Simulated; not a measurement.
# GaN2H5: one molecule under many settings

How do the results and run time of GaN2H5 respond when the settings are drawn wide?

The runs use an electronic-structure code, Gaussian basis; the settings change from run to run.

**1. The molecule**

An earlier PBE0-D4 in a triple-zeta def2 set relaxation fixed the geometry.

SMILES `[NH2][GaH][NH2]`, 8 atoms, charge 0, spin multiplicity 1.

Atoms are counted from 1 here; the program's logs count them from 0.

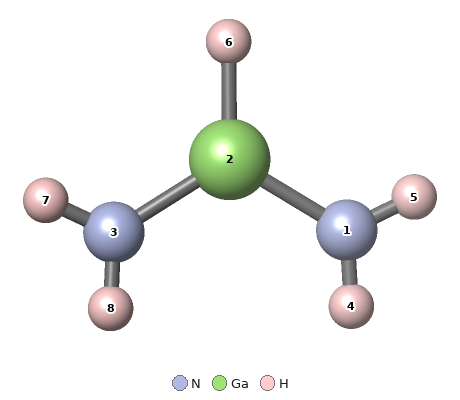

The geometry (nitrogen light blue, gallium green, hydrogen pink); atoms are numbered from 1 in the order of the file.

**2. B97/cc-pVTZ**

This run has finite nuclei, high accuracy, the search for lower states set to off.

Input file in.yaml:

```yaml
crystal:
  periodic: [false, false, false]
  atoms:
    - {symbol: N, position_ang: [-1.049649, 0.718438, -0.930375]}
    - {symbol: Ga, position_ang: [0.193172, 0.505738, 0.376407]}
    - {symbol: N, position_ang: [0.884644, -1.158503, 0.598436]}
    - {symbol: H, position_ang: [-1.406579, -0.023964, -1.505982]}
    - {symbol: H, position_ang: [-1.523115, 1.587518, -1.102280]}
    - {symbol: H, position_ang: [0.647470, 1.696838, 1.264136]}
    - {symbol: H, position_ang: [1.604277, -1.370520, 1.266378]}
    - {symbol: H, position_ang: [0.649790, -1.955546, 0.033280]}
basis:
  gaussian: {orbitals: cc-pVTZ, nuclear_model: gaussian}
hamiltonian: {xc: {name: B97}}
accuracy: high
scf: {lower_state_search: off}
output: {forces: true}
```

Started as:

```console
> dft run in.yaml --threads 2 --pin off --events-out ev --progress --plain --max-ram 22528MiB --backend cpu
```

The log of the run, shortened:

```text
Functional definition: B97
  name "B97"
  cite "Becke, J. Chem. Phys. 107, 8554 (1997) doi:10.1063/1.475007"
[...]
      + integral(e_c_pw_opposite_spin*poly(b97_u_opposite, cos0, cos1, cos2))
[...]
3030 factors; integrals over basis functions are off by at most 8.0e-9 eV
[...]
mean field -55438.94974052 eV, -2037.3438250944 hartree, gradient 1.5e-8 eV, S^2 0.000000; 0 other end points of the search recorded, 0 dependent functions left out
[...]
reference -55438.94974300 eV, -2037.3438251854 hartree; 25, 25 occupied and 148, 148 virtual orbitals, 3030 factors
Total energy: -55438.94974300 eV, -2037.3438251854 hartree
Atom 0 at    -1.049649     0.718438    -0.930375 Å, force    -0.051545     0.026589    -0.065872 eV/Å
Atom 1 at     0.193172     0.505738     0.376407 Å, force     0.047644     0.126948     0.094748 eV/Å
Atom 2 at     0.884644    -1.158503     0.598436 Å, force     0.033755    -0.075850     0.027672 eV/Å
Atom 3 at    -1.406579    -0.023964    -1.505982 Å, force    -0.048731    -0.039804    -0.059156 eV/Å
Atom 4 at    -1.523115     1.587518    -1.102280 Å, force    -0.058563     0.054494    -0.037726 eV/Å
Atom 5 at     0.647470     1.696838     1.264136 Å, force     0.015011     0.038795     0.028647 eV/Å
Atom 6 at     1.604277    -1.370520     1.266378 Å, force     0.059830    -0.050115     0.042039 eV/Å
Atom 7 at     0.649790    -1.955546     0.033280 Å, force     0.002598    -0.081059    -0.030353 eV/Å
Dipole moment:    -0.057350    -0.143529    -0.103045 e Å
Checks for a lower state left out: stability, starts, cluster_reference, orbital_swaps, neighbouring_geometries, increment
```

Run time: 17 s. Hardware: 2 threads of AMD EPYC 7R13, shared host; peak memory 0.83 GiB.

Largest force 0.165 eV/Å, dipole 0.89 D.

**3. SPW92/def2-TZVPP**

Options: atoms shaken by 0.15 Å.

Input file in.yaml:

```yaml
crystal:
  periodic: [false, false, false]
  atoms:
    - {symbol: N, position_ang: [-0.826777, 0.881084, -0.793300]}
    - {symbol: Ga, position_ang: [0.161281, 0.515216, 0.168157]}
    - {symbol: N, position_ang: [0.872541, -0.894031, 0.609264]}
    - {symbol: H, position_ang: [-1.219049, 0.006369, -1.536723]}
    - {symbol: H, position_ang: [-1.386535, 1.448099, -1.165651]}
    - {symbol: H, position_ang: [0.305307, 1.595610, 0.977070]}
    - {symbol: H, position_ang: [1.610892, -1.256227, 1.352236]}
    - {symbol: H, position_ang: [0.725703, -1.923702, 0.003188]}
basis:
  gaussian: {orbitals: def2-TZVPP}
hamiltonian: {xc: {name: SPW92}}
output: {forces: true}
```

Same command.

The log of the run, shortened:

```text
Functional definition: SPW92
  name "SPW92"
  cite "Dirac, Proc. Camb. Phil. Soc. 26, 376 (1930) doi:10.1017/S0305004100016108"
  cite "Slater, Phys. Rev. 81, 385 (1951) doi:10.1103/PhysRev.81.385"
  cite "Perdew & Wang, Phys. Rev. B 45, 13244 (1992) doi:10.1103/PhysRevB.45.13244"
[...]
973 factors; their error is unknown
[...]
mean field -55327.86744677 eV, -2033.2616260934 hartree, gradient 6.5e-5 eV, S^2 0.000000; 0 other end points of the search recorded, 0 dependent functions left out
[...]
reference -55327.86748432 eV, -2033.2616274733 hartree; 25, 25 occupied and 155, 155 virtual orbitals, 973 factors
Total energy: -55327.86748432 eV, -2033.2616274733 hartree
Atom 0 at    -0.826777     0.881084    -0.793300 Å, force   -12.429245    -4.765527   -16.091995 eV/Å
Atom 1 at     0.161281     0.515216     0.168157 Å, force    13.042315    -3.145357    12.856292 eV/Å
Atom 2 at     0.872541    -0.894031     0.609264 Å, force     3.931123   -10.528313     0.824450 eV/Å
Atom 3 at    -1.219049     0.006369    -1.536723 Å, force     1.382941     2.296690     2.213430 eV/Å
Atom 4 at    -1.386535     1.448099    -1.165651 Å, force    -5.441060     7.039243    -3.104476 eV/Å
Atom 5 at     0.305307     1.595610     0.977070 Å, force     1.198873     3.719800     3.222639 eV/Å
Atom 6 at     1.610892    -1.256227     1.352236 Å, force    -2.012526     1.655606    -1.839900 eV/Å
Atom 7 at     0.725703    -1.923702     0.003188 Å, force     0.327579     3.727859     1.919560 eV/Å
Dipole moment:    -0.122816    -0.323940    -0.325532 e Å
```

Wall time 1.2 s (2 threads of AMD EPYC 7R13, shared host).

Largest force 20.884 eV/Å, dipole 2.28 D.

**4. HSE06/def2-mTZVPP**

Set apart from the defaults: multiplicity 3, the search for lower states set to light.

Input file in.yaml:

```yaml
crystal:
  periodic: [false, false, false]
  atoms:
    - {symbol: N, position_ang: [-1.049649, 0.718438, -0.930375]}
    - {symbol: Ga, position_ang: [0.193172, 0.505738, 0.376407]}
    - {symbol: N, position_ang: [0.884644, -1.158503, 0.598436]}
    - {symbol: H, position_ang: [-1.406579, -0.023964, -1.505982]}
    - {symbol: H, position_ang: [-1.523115, 1.587518, -1.102280]}
    - {symbol: H, position_ang: [0.647470, 1.696838, 1.264136]}
    - {symbol: H, position_ang: [1.604277, -1.370520, 1.266378]}
    - {symbol: H, position_ang: [0.649790, -1.955546, 0.033280]}
basis:
  gaussian: {orbitals: def2-mTZVPP}
magnetization: {spin_polarized: true, initial_magnetization: 2}
hamiltonian: {xc: {name: HSE06}}
scf: {lower_state_search: light}
output: {forces: true}
```

Same command.

The log of the run, shortened:

```text
Functional definition: HSE06
  name "HSE06"
  cite "Heyd, Scuseria & Ernzerhof, J. Chem. Phys. 118, 8207 (2003) doi:10.1063/1.1564060"
  cite "Krukau, Vydrov, Izmaylov & Scuseria, J. Chem. Phys. 125, 224106 (2006) doi:10.1063/1.2404663"
  cite "Heyd & Scuseria, J. Chem. Phys. 120, 7274 (2004) doi:10.1063/1.1668634"
  cite "Ernzerhof & Perdew, J. Chem. Phys. 109, 3313 (1998) doi:10.1063/1.476928"
  cite "Perdew, Burke & Ernzerhof, Phys. Rev. Lett. 77, 3865 (1996) doi:10.1103/PhysRevLett.77.3865"
  parent pbe
[...]
  # The whole range is PBE's own exchange, as in plane waves. The composition of these papers is wPBEh.
[...]
1001 factors; integrals over basis functions are off by at most 1.2e-3 eV
76 factors; integrals over basis functions are off by at most 4.1e-7 eV
[...]
mean field -55425.90506444 eV, -2036.8644420905 hartree, gradient 3.2e-5 eV, S^2 2.010862; 3 other end points of the search recorded, 0 dependent functions left out
[...]
reference -55425.90510495 eV, -2036.8644435790 hartree; 26, 24 occupied and 83, 85 virtual orbitals, 1001 factors
Total energy: -55425.90510495 eV, -2036.8644435790 hartree
Atom 0 at    -1.049649     0.718438    -0.930375 Å, force    -1.224541    -0.366959    -1.448945 eV/Å
Atom 1 at     0.193172     0.505738     0.376407 Å, force     1.004826     2.691442     2.028219 eV/Å
Atom 2 at     0.884644    -1.158503     0.598436 Å, force     0.383015    -1.880419    -0.242570 eV/Å
Atom 3 at    -1.406579    -0.023964    -1.505982 Å, force    -0.217129    -0.084643    -0.248880 eV/Å
Atom 4 at    -1.523115     1.587518    -1.102280 Å, force    -0.104771     0.222887    -0.068670 eV/Å
Atom 5 at     0.647470     1.696838     1.264136 Å, force    -0.063307    -0.182516    -0.144151 eV/Å
Atom 6 at     1.604277    -1.370520     1.266378 Å, force     0.163213    -0.068644     0.185616 eV/Å
Atom 7 at     0.649790    -1.955546     0.033280 Å, force     0.058693    -0.331148    -0.060619 eV/Å
Dipole moment:    -0.250742    -0.663213    -0.495956 e Å
```

It took 4.8 s on 2 threads of AMD EPYC 7R13, shared host.

Largest force 3.517 eV/Å, dipole 4.16 D, ⟨S²⟩ 2.011.

**5. revPBE0/def2-mTZVPP**

Options: atoms shaken by 0.15 Å, density fitting with def2-universal-jkfit.

Input file in.yaml:

```yaml
crystal:
  periodic: [false, false, false]
  atoms:
    - {symbol: N, position_ang: [-0.794033, 0.598279, -0.771747]}
    - {symbol: Ga, position_ang: [0.259177, 0.143519, 0.446251]}
    - {symbol: N, position_ang: [0.847969, -1.085922, 0.564303]}
    - {symbol: H, position_ang: [-1.550772, -0.250401, -1.621139]}
    - {symbol: H, position_ang: [-1.482080, 1.434023, -1.055445]}
    - {symbol: H, position_ang: [0.533229, 1.956529, 1.241502]}
    - {symbol: H, position_ang: [1.738328, -1.227246, 1.214274]}
    - {symbol: H, position_ang: [0.985999, -1.855211, -0.050310]}
basis:
  gaussian: {orbitals: def2-mTZVPP, fitting: {mean_field: def2-universal-jkfit}}
hamiltonian: {xc: {name: revPBE0}}
output: {forces: true}
```

Same command.

The log of the run, shortened:

```text
Functional definition: revPBE0
  name "revPBE0"
  cite "Zhang & Yang, Phys. Rev. Lett. 80, 890 (1998) doi:10.1103/PhysRevLett.80.890"
  cite "Adamo & Barone, J. Chem. Phys. 110, 6158 (1999) doi:10.1063/1.478522"
  cite "Perdew, Burke & Ernzerhof, Phys. Rev. Lett. 77, 3865 (1996) doi:10.1103/PhysRevLett.77.3865"
[...]
510 factors; integrals over basis functions are off by at most 4.4e-1 eV
[...]
mean field -55427.11775614 eV, -2036.9090076885 hartree, gradient 6.8e-5 eV, S^2 0.000000; 0 other end points of the search recorded, 0 dependent functions left out
[...]
reference -55427.11778744 eV, -2036.9090088385 hartree; 25, 25 occupied and 84, 84 virtual orbitals, 510 factors
Total energy: -55427.11778744 eV, -2036.9090088385 hartree
Atom 0 at    -0.794033     0.598279    -0.771747 Å, force    -9.508848     1.033113    -9.047866 eV/Å
Atom 1 at     0.259177     0.143519     0.446251 Å, force   -11.916242    32.208375     0.973625 eV/Å
Atom 2 at     0.847969    -1.085922     0.564303 Å, force    18.744533   -30.812731     5.812777 eV/Å
Atom 3 at    -1.550772    -0.250401    -1.621139 Å, force     3.266114     2.621117     3.396109 eV/Å
Atom 4 at    -1.482080     1.434023    -1.055445 Å, force     2.702190    -2.226973     1.641156 eV/Å
Atom 5 at     0.533229     1.956529     1.241502 Å, force    -0.134071    -2.498747    -0.657382 eV/Å
Atom 6 at     1.738328    -1.227246     1.214274 Å, force    -2.677865     0.301522    -1.555332 eV/Å
Atom 7 at     0.985999    -1.855211    -0.050310 Å, force    -0.475811    -0.625677    -0.563086 eV/Å
Dipole moment:     0.112314    -0.634739    -0.114187 e Å
```

Run time: 1.1 s. Hardware: 2 threads of AMD EPYC 7R13, shared host.

Largest force 36.532 eV/Å, dipole 3.14 D.

**6. SPW92/cc-pVDZ**

Set apart from the defaults: the search for lower states set to full.

Input file in.yaml:

```yaml
crystal:
  periodic: [false, false, false]
  atoms:
    - {symbol: N, position_ang: [-1.049649, 0.718438, -0.930375]}
    - {symbol: Ga, position_ang: [0.193172, 0.505738, 0.376407]}
    - {symbol: N, position_ang: [0.884644, -1.158503, 0.598436]}
    - {symbol: H, position_ang: [-1.406579, -0.023964, -1.505982]}
    - {symbol: H, position_ang: [-1.523115, 1.587518, -1.102280]}
    - {symbol: H, position_ang: [0.647470, 1.696838, 1.264136]}
    - {symbol: H, position_ang: [1.604277, -1.370520, 1.266378]}
    - {symbol: H, position_ang: [0.649790, -1.955546, 0.033280]}
basis:
  gaussian: {orbitals: cc-pVDZ}
hamiltonian: {xc: {name: SPW92}}
scf: {lower_state_search: full}
output: {forces: true}
```

Same command.

The log of the run, shortened:

```text
Functional definition: SPW92
  name "SPW92"
  cite "Dirac, Proc. Camb. Phil. Soc. 26, 376 (1930) doi:10.1017/S0305004100016108"
  cite "Slater, Phys. Rev. 81, 385 (1951) doi:10.1103/PhysRev.81.385"
  cite "Perdew & Wang, Phys. Rev. B 45, 13244 (1992) doi:10.1103/PhysRevB.45.13244"
[...]
1064 factors; their error is unknown
[...]
mean field -55331.54869899 eV, -2033.3969096172 hartree, gradient 5.2e-5 eV, S^2 0.000000; 0 other end points of the search recorded, 0 dependent functions left out
[...]
reference -55331.54873675 eV, -2033.3969110047 hartree; 25, 25 occupied and 55, 55 virtual orbitals, 1064 factors
Total energy: -55331.54873675 eV, -2033.3969110047 hartree
Atom 0 at    -1.049649     0.718438    -0.930375 Å, force     0.811763    -0.157602     0.733852 eV/Å
Atom 1 at     0.193172     0.505738     0.376407 Å, force    -0.058504    -0.150859    -0.112234 eV/Å
Atom 2 at     0.884644    -1.158503     0.598436 Å, force    -0.489880     0.982447    -0.129615 eV/Å
Atom 3 at    -1.406579    -0.023964    -1.505982 Å, force    -0.273405    -0.643003    -0.462171 eV/Å
Atom 4 at    -1.523115     1.587518    -1.102280 Å, force    -0.363887     0.741639    -0.101763 eV/Å
Atom 5 at     0.647470     1.696838     1.264136 Å, force    -0.002024    -0.006407    -0.005285 eV/Å
Atom 6 at     1.604277    -1.370520     1.266378 Å, force     0.596107    -0.123679     0.568087 eV/Å
Atom 7 at     0.649790    -1.955546     0.033280 Å, force    -0.220170    -0.642535    -0.490871 eV/Å
Dipole moment:    -0.076042    -0.192643    -0.139678 e Å
```

It took 0.7 s on 2 threads of AMD EPYC 7R13, shared host.

Largest force 1.106 eV/Å, dipole 1.20 D.

(Part 1 of 2 ends here.)
